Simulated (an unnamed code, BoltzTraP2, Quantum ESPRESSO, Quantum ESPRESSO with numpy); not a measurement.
# Quantum ESPRESSO and the unnamed code on the carriers of AlP, part 3 of 4

How far can the band-edge numbers of AlP be trusted? Compute them twice, with different programs.

Quantum ESPRESSO 7.5 and the unnamed code; DFT LDA, scalar-relativistic, plane waves, GBRV ultrasoft pseudopotentials (the session's first sound run).

So far. Step 2 (Ground state, Quantum ESPRESSO): At this level the gap is 1.43 eV on the k-mesh of the self-consistent run, which can miss the band edges. Step 4 (Effective masses, Quantum ESPRESSO): The refined gap is 1.434 eV, within a few meV of the value on the ground-state mesh. The valence top is threefold here, which spin–orbit coupling would split.

The database entry behind the starting cell differs from later determinations by our own check (0.1 to 0.3 % short, probably kX units), so it need not match the best structure at ambient conditions.

## 6. Deformation potentials, Quantum ESPRESSO

Levels of different cells share no zero. Differences between bands need none; single edges are taken against the potential at the nuclei.

Numbers from this step:

```yaml
bulk_modulus: 86.7 GPa
conduction_volume_potential: 3.962 eV, from the electrostatic potential at the nuclei
valence_volume_potential: 2.063 eV, from the electrostatic potential at the nuclei
c11: 129.8 GPa
c12: 64.9 GPa
c44: 61.7 GPa
shear_deformation_potential_b: -1.593 eV (Bir-Pikus, valence band at Γ)
shear_deformation_potential_d: -4.789 eV (Bir-Pikus, valence band at Γ)
u_of_the_x_valleys: 5.305 eV, Herring-Vogt Xi_u of that conduction valley
effective_acoustic_potentials: 5.45, 6.87 eV, electrons and holes, as the scattering model takes them: the volume part, with a shear part where a uniaxial potential or b and d were obtained; below cubic symmetry the r.m.s. over the strain directions that were run, each counted once
volume_deformation_potential_of_the_gap: 1.9 eV, dE_gap/dlnV
pressure_coefficient_of_the_gap: -21.9 meV/GPa
```

Central differences at +-0.01; hydro per unit volume strain; trig: xy = yz = xz; mean over a degenerate set; potential at the nuclei: smooth potential under a Gaussian of 0.2 Å, mean over atoms; neither reference gives absolute potentials. Deformation, by row:

```csv
strain,band,point,kx (Å⁻¹),ky (Å⁻¹),kz (Å⁻¹),"dE/d(strain), from the electrostatic potential at the nuclei (eV)",the same from the deepest semicore band (eV),lowest branch less the mean (eV),highest branch less the mean (eV)
hydro,conduction,X,-1.153,0,0,3.962,-,-,-
hydro,valence,Γ,0,0,0,2.063,-,0,0
zz,conduction,X,-1.153,0,0,2.192,-,-,-
zz,conduction,X,0,0,-1.153,7.497,-,-,-
zz,valence,Γ,0,0,0,2.063,-,-3.186,1.593
trig,conduction,X,-1.153,0,0,0.065,-,-,-
trig,valence,Γ,0,0,0,-0.002,-,-16.59,8.295
```

One per cent more volume, by uniform scaling, moves the gap of 1.43 eV by +19 meV.

## 7. Zone-centre phonons and dielectric response, Quantum ESPRESSO

Polar scattering is set by the two dielectric constants and the longitudinal optical modes, which linear response at the zone centre gives.

This step: DFT LDA, scalar-relativistic, plane waves, GBRV ultrasoft pseudopotentials (Quantum ESPRESSO 7.5).

The input, ph.in:

```
phonons
&inputph
   prefix = 'x'
   outdir = './tmp'
   fildyn = 'g.dyn'
   tr2_ph = 1.0d-16
   epsil = .true.
/
0.000000000 0.000000000 0.000000000
```

The input, scf.in:

```
&control
   calculation = 'scf'
   prefix = 'x'
   outdir = './tmp'
   pseudo_dir = './pseudo'
   tprnfor = .true.
   tstress = .true.
/
&system
   ibrav = 0
   nat = 2
   ntyp = 2
   ecutwfc = 40.0
   ecutrho = 240.0
   occupations = 'fixed'
   nbnd = 6
/
&electrons
   conv_thr = 1.0d-12
   mixing_beta = 0.7
   electron_maxstep = 100
/
ATOMIC_SPECIES
 Al     26.9815  Al.upf
 P      30.9738  P.upf
CELL_PARAMETERS angstrom
     0.000000000    2.725500000    2.725500000
     2.725500000    0.000000000    2.725500000
     2.725500000    2.725500000    0.000000000
ATOMIC_POSITIONS crystal
 Al     0.000000000   0.000000000   0.000000000
 P      0.250000000   0.250000000   0.250000000
K_POINTS automatic
 8 8 8 0 0 0
```

Started as:

```console
OMP_NUM_THREADS=1 mpirun -n 4 ph.x -nk 4 -in ph.in > ph.out
```

Numbers of over 12 decimals in the logs are rounded to 6 here.

The program printed:

```text
[banner, memory and clock lines left out]
Program PHONON v.7.5

     ./tmp/x.save/

     IMPORTANT: XC functional enforced from input :
     Exchange-correlation= PZ
                           (   1   1   0   0   0   0   0)
     Any further DFT definition will be discarded
     Please, verify this is what you really want

     G-vector sticks info

     Reading collected, re-writing distributed wavefunctions in ./tmp/

     Number and degeneracy of irreps per q-point
       N         xq(1)         xq(2)         xq(3)   N irreps
       1   0.000000000   0.000000000   0.000000000       2
        3   3

     Calculation of q =    0.0000000   0.0000000   0.0000000

     phonons

     bravais-lattice index     =            0
     lattice parameter (alat)  =       7.2838  a.u.
     unit-cell volume          =     273.2531 (a.u.)^3
     number of atoms/cell      =            2
     number of atomic types    =            2
     kinetic-energy cut-off    =      40.0000  Ry
     charge density cut-off    =     240.0000  Ry
     convergence threshold     =      1.0E-16
     beta                      =       0.7000
     number of iterations used =            4
     Exchange-correlation= PZ
                           (   1   1   0   0   0   0   0)

     celldm(1)=    7.28383  celldm(2)=    0.00000  celldm(3)=    0.00000
     celldm(4)=    0.00000  celldm(5)=    0.00000  celldm(6)=    0.00000

     crystal axes: (cart. coord. in units of alat)
               a(1) = (  0.0000  0.7071  0.7071 )
               a(2) = (  0.7071  0.0000  0.7071 )
               a(3) = (  0.7071  0.7071  0.0000 )

     reciprocal axes: (cart. coord. in units 2 pi/alat)
               b(1) = ( -0.7071  0.7071  0.7071 )
               b(2) = (  0.7071 -0.7071  0.7071 )
               b(3) = (  0.7071  0.7071 -0.7071 )

     Atoms inside the unit cell:

     Cartesian axes

     site n.  atom      mass           positions (alat units)
        1  Al     26.9815   tau(    1) = (    0.00000    0.00000    0.00000  )
        2  P      30.9738   tau(    2) = (    0.35355    0.35355    0.35355  )

     Computing dynamical matrix for
                    q = (   0.0000000   0.0000000   0.0000000 )

     25 Sym.Ops. (with q -> -q+G )

     G cutoff =  322.5311  (  17153 G-vectors)     FFT grid: ( 36, 36, 36)
     G cutoff =  215.0207  (   9377 G-vectors)  smooth grid: ( 30, 30, 30)
     number of k points=    29
                       cart. coord. in units 2pi/alat
        k(    1) = (   0.0000000   0.0000000   0.0000000), wk =   0.0039062
        k(    2) = (   0.0883883   0.0883883  -0.0883883), wk =   0.0312500
        k(    3) = (   0.1767767   0.1767767  -0.1767767), wk =   0.0312500
        k(    4) = (   0.2651650   0.2651650  -0.2651650), wk =   0.0312500
        k(    5) = (  -0.3535534  -0.3535534   0.3535534), wk =   0.0156250
        k(    6) = (   0.1767767   0.0000000   0.0000000), wk =   0.0234375
        k(    7) = (   0.2651650   0.0883883  -0.0883883), wk =   0.0937500
        k(    8) = (   0.3535534   0.1767767  -0.1767767), wk =   0.0937500
        k(    9) = (  -0.2651650  -0.4419417   0.4419417), wk =   0.0937500
        k(   10) = (  -0.1767767  -0.3535534   0.3535534), wk =   0.0937500
        k(   11) = (  -0.0883883  -0.2651650   0.2651650), wk =   0.0937500
        k(   12) = (   0.0000000  -0.1767767   0.1767767), wk =   0.0468750
        k(   13) = (   0.3535534   0.0000000   0.0000000), wk =   0.0234375
        k(   14) = (   0.4419417   0.0883883  -0.0883883), wk =   0.0937500
        k(   15) = (  -0.1767767  -0.5303301   0.5303301), wk =   0.0937500
        k(   16) = (  -0.0883883  -0.4419417   0.4419417), wk =   0.0937500
[...]
k(   22) = (   0.3535534   0.1767767   0.0000000), wk =   0.0937500
        k(   23) = (  -0.2651650  -0.4419417   0.6187184), wk =   0.1875000
        k(   24) = (  -0.1767767  -0.3535534   0.5303301), wk =   0.0937500
        k(   25) = (  -0.1767767  -0.5303301   0.7071068), wk =   0.0937500
        k(   26) = (  -0.0883883  -0.4419417   0.6187184), wk =   0.1875000
        k(   27) = (   0.0000000  -0.3535534   0.5303301), wk =   0.0937500
        k(   28) = (  -0.7071068   0.1767767  -0.0000000), wk =   0.0468750
        k(   29) = (  -0.7071068   0.3535534   0.0000000), wk =   0.0234375

     PseudoPot. # 1 for Al read from file:
     ./pseudo/Al.upf
     Pseudo is Ultrasoft + core correction, Zval =  3.0
     Using radial grid of  893 points,  3 beta functions with:
                l(1) =   0
                l(2) =   1
                l(3) =   2
     Q(r) pseudized with  8 coefficients,  rinner =    0.900   0.900   0.900
                                                       0.900   0.900

     PseudoPot. # 2 for P  read from file:
     ./pseudo/P.upf
     Pseudo is Ultrasoft + core correction, Zval =  5.0
     Using radial grid of  903 points,  6 beta functions with:
                l(1) =   0
                l(2) =   0
                l(3) =   1
                l(4) =   1
                l(5) =   2
                l(6) =   2
     Q(r) pseudized with  8 coefficients,  rinner =    1.300   1.300   1.300
                                                       1.300   1.300

     Mode symmetry, T_d (-43m)  point group:

     Electric field:
     Dielectric constant
     Born effective charges as d Force / d E

     Atomic displacements:
     There are    2 irreducible representations

     Representation     1      3 modes -  To be done

     Representation     2      3 modes -  To be done

     Alpha used in Ewald sum =   2.5000

     Electric Fields Calculation

      thresh= 1.000E-02 alpha_mix =  0.700 |ddv_scf|^2 =  4.212E-07

      thresh= 6.490E-05 alpha_mix =  0.700 |ddv_scf|^2 =  3.310E-08

      thresh= 1.819E-05 alpha_mix =  0.700 |ddv_scf|^2 =  1.923E-10

      thresh= 1.387E-06 alpha_mix =  0.700 |ddv_scf|^2 =  1.034E-12

      thresh= 1.017E-07 alpha_mix =  0.700 |ddv_scf|^2 =  1.745E-14

      thresh= 1.321E-08 alpha_mix =  0.700 |ddv_scf|^2 =  5.219E-17

     End of electric fields calculation

          Dielectric constant in cartesian axis

          (       8.645479848       0.000000000       0.000000000 )
          (       0.000000000       8.645479848       0.000000000 )
          (       0.000000000       0.000000000       8.645479848 )

          Effective charges (d Force / dE) in cartesian axis without acoustic sum rule applied (asr)

           atom    1  Al    Mean Z*:        2.20502
      Ex  (        2.20502        0.00000       -0.00000 )
      Ey  (        0.00000        2.20502       -0.00000 )
      Ez  (       -0.00000       -0.00000        2.20502 )
           atom    2  P     Mean Z*:       -2.25715
      Ex  (       -2.25715        0.00000        0.00000 )
      Ey  (        0.00000       -2.25715        0.00000 )
      Ez  (        0.00000        0.00000       -2.25715 )

          Effective charges Sum: Mean:       -0.05213
             -0.05213        0.00000        0.00000
              0.00000       -0.05213        0.00000
              0.00000        0.00000       -0.05213

          Effective charges (d Force / dE) in cartesian axis with asr applied:
           atom    1  Al    Mean Z*:        2.23109
      E*x (        2.23109       -0.00000       -0.00000 )
      E*y (       -0.00000        2.23109       -0.00000 )
      E*z (       -0.00000       -0.00000        2.23109 )
           atom    2  P     Mean Z*:       -2.23109
      E*x (       -2.23109        0.00000        0.00000 )
      E*y (        0.00000       -2.23109        0.00000 )
      E*z (        0.00000        0.00000       -2.23109 )

     Representation #   1 modes #   1   2   3

     Self-consistent Calculation

      thresh= 1.000E-02 alpha_mix =  0.700 |ddv_scf|^2 =  9.252E-08

      thresh= 3.042E-05 alpha_mix =  0.700 |ddv_scf|^2 =  7.118E-09

      thresh= 8.437E-06 alpha_mix =  0.700 |ddv_scf|^2 =  1.319E-10

      thresh= 1.149E-06 alpha_mix =  0.700 |ddv_scf|^2 =  3.452E-13

      thresh= 5.875E-08 alpha_mix =  0.700 |ddv_scf|^2 =  1.060E-14

      thresh= 1.030E-08 alpha_mix =  0.700 |ddv_scf|^2 =  3.100E-17

     End of self-consistent calculation

     Convergence has been achieved

     Representation #   2 modes #   4   5   6

     Self-consistent Calculation

      thresh= 1.000E-02 alpha_mix =  0.700 |ddv_scf|^2 =  9.928E-09

      thresh= 9.964E-06 alpha_mix =  0.700 |ddv_scf|^2 =  7.632E-10

      thresh= 2.763E-06 alpha_mix =  0.700 |ddv_scf|^2 =  1.830E-11

      thresh= 4.278E-07 alpha_mix =  0.700 |ddv_scf|^2 =  1.799E-13

      thresh= 4.241E-08 alpha_mix =  0.700 |ddv_scf|^2 =  4.493E-15

      thresh= 6.703E-09 alpha_mix =  0.700 |ddv_scf|^2 =  4.138E-17

     End of self-consistent calculation

     Convergence has been achieved

     Number of q in the star =    1
     List of q in the star:
          1   0.000000000   0.000000000   0.000000000

          Dielectric constant in cartesian axis

          (       8.645479848       0.000000000       0.000000000 )
          (       0.000000000       8.645479848       0.000000000 )
          (       0.000000000       0.000000000       8.645479848 )

          Effective charges (d Force / dE) in cartesian axis without acoustic sum rule applied (asr)

           atom    1  Al    Mean Z*:        2.20502
      Ex  (        2.20502        0.00000       -0.00000 )
      Ey  (        0.00000        2.20502       -0.00000 )
      Ez  (       -0.00000       -0.00000        2.20502 )
           atom    2  P     Mean Z*:       -2.25715
      Ex  (       -2.25715        0.00000        0.00000 )
      Ey  (        0.00000       -2.25715        0.00000 )
      Ez  (        0.00000        0.00000       -2.25715 )

          Effective charges Sum: Mean:       -0.05213
             -0.05213        0.00000        0.00000
              0.00000       -0.05213        0.00000
              0.00000        0.00000       -0.05213

          Effective charges (d Force / dE) in cartesian axis with asr applied:
           atom    1  Al    Mean Z*:        2.23109
      E*x (        2.23109       -0.00000       -0.00000 )
      E*y (       -0.00000        2.23109       -0.00000 )
      E*z (       -0.00000       -0.00000        2.23109 )
           atom    2  P     Mean Z*:       -2.23109
      E*x (       -2.23109        0.00000        0.00000 )
      E*y (        0.00000       -2.23109        0.00000 )
      E*z (        0.00000        0.00000       -2.23109 )

     Diagonalizing the dynamical matrix

     q = (    0.000000000   0.000000000   0.000000000 )

 **************************************************************************
     freq (    1) =      -0.278083 [THz] =      -9.275841 [cm-1]
     freq (    2) =      -0.278083 [THz] =      -9.275841 [cm-1]
     freq (    3) =      -0.278083 [THz] =      -9.275841 [cm-1]
     freq (    4) =      13.071692 [THz] =     436.024717 [cm-1]
     freq (    5) =      13.071692 [THz] =     436.024717 [cm-1]
     freq (    6) =      13.071692 [THz] =     436.024717 [cm-1]
 **************************************************************************

     Mode symmetry, T_d (-43m)  point group:

     freq (   1-   3) =         -9.3  [cm-1]   --> T_2  G_15 P_4   I+R
     freq (   4-   6) =        436.0  [cm-1]   --> T_2  G_15 P_4   I+R
```

This step gave:

```yaml
gamma_frequencies: -9.28, -9.28, -9.28, 436.0, 436.0, 436.0 cm⁻¹ (negative: imaginary), no sum rule, no LO-TO term
gamma_symmetry: T_2 G_15 P_4 I+R, T_2 G_15 P_4 I+R, T_2 G_15 P_4 I+R, T_2 G_15 P_4 I+R, T_2 G_15 P_4 I+R, T_2 G_15 P_4 I+R
```

ε∞:

```
8.65 0.00 0.00
0.00 8.65 0.00
0.00 0.00 8.65
```

Born charge (rows field, columns displacement), before the sum rule (e), principal values of the symmetric part by kind of site:

```csv
atom,atoms with these values,low,middle,high,mean
Al1,1,2.21,2.21,2.21,2.21
P2,1,-2.26,-2.26,-2.26,-2.26
```

In full for Al1:

```
2.21 0.00 0.00
0.00 2.21 0.00
0.00 0.00 2.21
```

Normalised displacements of the dynamical-matrix file; no sum rule. Modes at Γ, with each element's share of the kinetic energy (negative means imaginary):

```csv
mode,frequency (cm⁻¹),symmetry,Al %,P %
1,-9.3,T_2 G_15 P_4 I+R,47,53
2,-9.3,T_2 G_15 P_4 I+R,47,53
3,-9.3,T_2 G_15 P_4 I+R,47,53
4,436.0,T_2 G_15 P_4 I+R,53,47
5,436.0,T_2 G_15 P_4 I+R,53,47
6,436.0,T_2 G_15 P_4 I+R,53,47
```

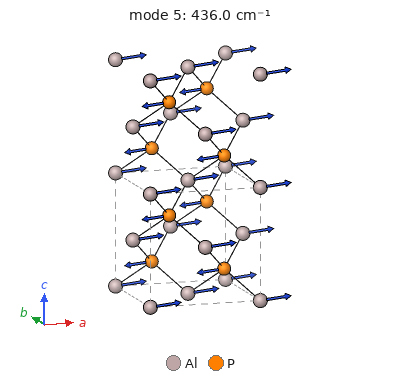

Displacement patterns of mode 5 at Γ; arrows are exaggerated. Bonds to atoms that aren't drawn are left out. 1×1×2 conventional cells are drawn. Some periodic images of atoms are drawn too.

## 8. Modes, infrared intensities and the static constant, Quantum ESPRESSO

The dynamical matrix is diagonalised with the sum rule, and the modes' dipoles give the ionic part of the static constant.

The input, dynmat.in:

```
&input
   fildyn = 'g.dyn'
   asr = 'simple'
   fileig = 'dynmat.eig'
   lperm = .true.
/
```

Started as:

```console
dynmat.x -in dynmat.in > dynmat.out
```

The program printed:

```text
[banner, memory and clock lines left out]
Program DYNMAT v.7.5

     Reading Dynamical Matrix from file g.dyn
     ...Force constants read
     ...epsilon and Z* read
     A direction for q was not specified:TO-LO splitting will be absent

     Polarizability (A^3 units)
     multiply by 0.281810 for Clausius-Mossotti correction
        24.635617    0.000000    0.000000
         0.000000   24.635617    0.000000
         0.000000    0.000000   24.635617

     IR activities are in (D/A)^2/amu units

# mode   [cm-1]    [THz]      IR
    1     -0.00   -0.0000    0.0000
    2     -0.00   -0.0000    0.0000
    3     -0.00   -0.0000    0.0000
    4    436.12   13.0746    7.9640
    5    436.12   13.0746    7.9640
    6    436.12   13.0746    7.9640

Electronic dielectric permittivity tensor (relative, adimensional)
         8.645480    0.000000    0.000000
         0.000000    8.645480    0.000000
         0.000000    0.000000    8.645480

 ... with zone-center polar mode contributions
        10.850959    0.000000    0.000000
         0.000000   10.850959    0.000000
         0.000000    0.000000   10.850959
```

Numbers from this step:

| Property | Result |
| --- | --- |
| frequencies | 0, 0, 0, 436.1, 436.1, 436.1 cm⁻¹ |

Unit eigenvectors of the mass-weighted matrix after the sum rule; no LO-TO term. Modes at Γ, with each element's share of the kinetic energy:

```csv
mode,frequency (cm⁻¹),symmetry,Al %,P %
1,0.0,T_2 G_15 P_4 I+R,47,53
2,0.0,T_2 G_15 P_4 I+R,47,53
3,0.0,T_2 G_15 P_4 I+R,47,53
4,436.1,T_2 G_15 P_4 I+R,53,47
5,436.1,T_2 G_15 P_4 I+R,53,47
6,436.1,T_2 G_15 P_4 I+R,53,47
```

Each mode apart, no LO-TO term. Infrared lines, with heights relative to the strongest:

```csv
position (cm⁻¹),lines merged,label,"IR intensity, relative"
436,3,T_2 G_15 P_4 I+R,100
```

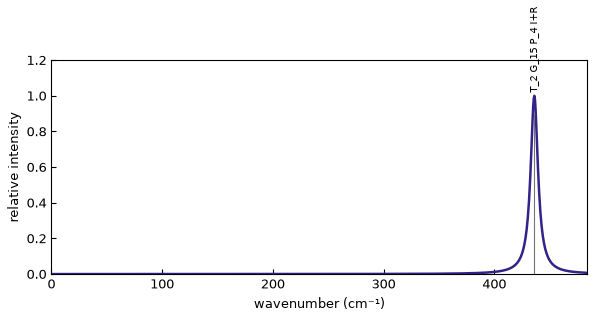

The infrared spectrum, broadened with Lorentzians of width 8 cm⁻¹; bars mark the lines.

ε₀ (ions relaxed, fixed cell):

```
10.85  0.00  0.00
 0.00 10.85  0.00
 0.00  0.00 10.85
```

## 9. Bands over the whole zone, the unnamed code

This step: DFT LDA, scalar-relativistic, plane waves, PAW (unnamed code).

The input, input.yaml:

```yaml
crystal:
  lattice:
    - [0.0, 2.7255, 2.7255]
    - [2.7255, 0.0, 2.7255]
    - [2.7255, 2.7255, 0.0]
  atoms:
    - { symbol: Al, position: [0.0, 0.0, 0.0] }
    - { symbol: P, position: [0.25, 0.25, 0.25] }
kpoints:
  mp_grid: { grid: [8, 8, 8] }
  band_path:
    path:
      - [[0.0, 0.0, 0.0], [-0.5, -0.5, 0.0], [-0.375, -0.375, 0.25]]
      - [[-0.375, 0.0, 0.375], [0.0, 0.0, 0.0], [0.0, 0.0, 0.5], [-0.5, -0.25, 0.25], [-0.5, -0.5, 0.0]]
    npoints: 8
hamiltonian:
  xc: lda
scf:
  occupations: { method: gaussian, width: 0.01 }
  n_extra_bands: 8
output:
  eigenvalues: true
  boltztrap: { nscf_kmesh: [20, 20, 20] }
checkpoint:
  read: start.run
  write: ck
  compress: false
  write_wavefunctions: false
  write_every: 100000
```

Started as:

```console
dft run input.yaml --threads 4 --pin off --max-ram 9216MiB --backend cpu --events-out ev --progress --plain --runs-dir out
```

The program printed:

```text
scf.n_extra_bands = 8 over 4 filled bands (N_el = 8.0): the run solves 12 bands
Engine: dft, aarch64-unknown-linux-gnu
Pseudopotentials: kind: paw
Pseudopotential: Al, paw, valence charge 3, recommended cutoff 420 eV (normal), Al.paw
Pseudopotential: P, paw, valence charge 5, recommended cutoff 420 eV (normal), P.paw
Functional definition: SPW92
  exchange = slater_x
  correlation = pw_c
Crystal: 2 atoms, lattice volume = 40.492 Å³
[...]
Σ components = -1240.040365   (vs F -1240.040365, Δ=0.00e0)
--- Band table (eV; the first three rows and the last of 29) ---
  k-point 0: bands = [-6.6233, 4.9135, 4.9135, 4.9135, 8.0616, 9.3956, 9.3956, 9.3956, ... 4 higher]
  k-point 1: bands = [-6.4492, 3.6645, 4.7633, 4.7633, 8.4977, 9.6795, 9.6795, 9.9022, ... 4 higher]
  k-point 2: bands = [-5.9585, 1.6955, 4.4666, 4.4666, 8.1132, 9.9826, 9.9826, 11.7205, ... 4 higher]
  k-point 28: bands = [-4.1923, -0.0563, 1.6863, 2.0492, 9.1313, 10.7762, 10.9241, 11.1825, ... 4 higher]
[key lines of the parts left out:]
SCF converged after 2 iterations
Free energy (F): -1240.040365 eV
Fermi energy:    5.632182 eV
```

Run time: 2.1 s. Hardware: 4 threads; peak memory 0.3 GiB.

This step gave:

| Property | Result |
| --- | --- |
| free energy | -1240.0404 eV |
| energy per atom | -620.0202 eV |
| gap on the ground-state mesh | 1.437 eV |
| direct gap on the ground-state mesh | 3.148 eV |

The electronic bands at the labelled points (eV, zero at the Fermi level of the run; v1 is the highest filled band, c1 the lowest empty one):

```csv
point,v3,v2,v1,c1,c2,c3,c4
Γ,-0.72,-0.72,-0.72,2.43,3.76,3.76,3.76
X,-6.09,-2.84,-2.84,0.72,1.61,10.20,10.20
U,-5.80,-4.20,-2.47,1.58,4.29,7.66,7.91
jump to K,-5.80,-4.20,-2.47,1.58,4.29,7.66,7.91
Γ,-0.72,-0.72,-0.72,2.43,3.76,3.76,3.76
L,-6.32,-1.49,-1.49,1.96,4.01,4.01,7.37
W,-5.69,-3.95,-3.58,3.50,5.14,5.29,5.55
X,-6.09,-2.84,-2.84,0.72,1.61,10.20,10.20
```

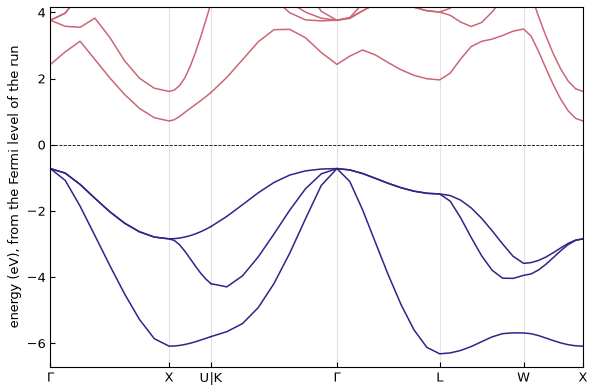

Electronic bands along the path; lines of filled and empty bands in two colours.

On this path the gap is indirect, 1.44 eV, with the valence top at Γ and the conduction bottom at X. The least direct gap is 3.15 eV.

(Part 3 of 4 ends here.)

[Launcher and loader lines and one remark on files are left out of these logs.]

[Logs are printed without paths, hosts, clocks, repeated set-up lines and the standing remarks that a program may print on its own settings, such as how far it seeks lower states.]

[Hosts, paths, dates, database ids (printed as entryN), source tags and the programs' standing remarks are cut or masked in the printed files.]
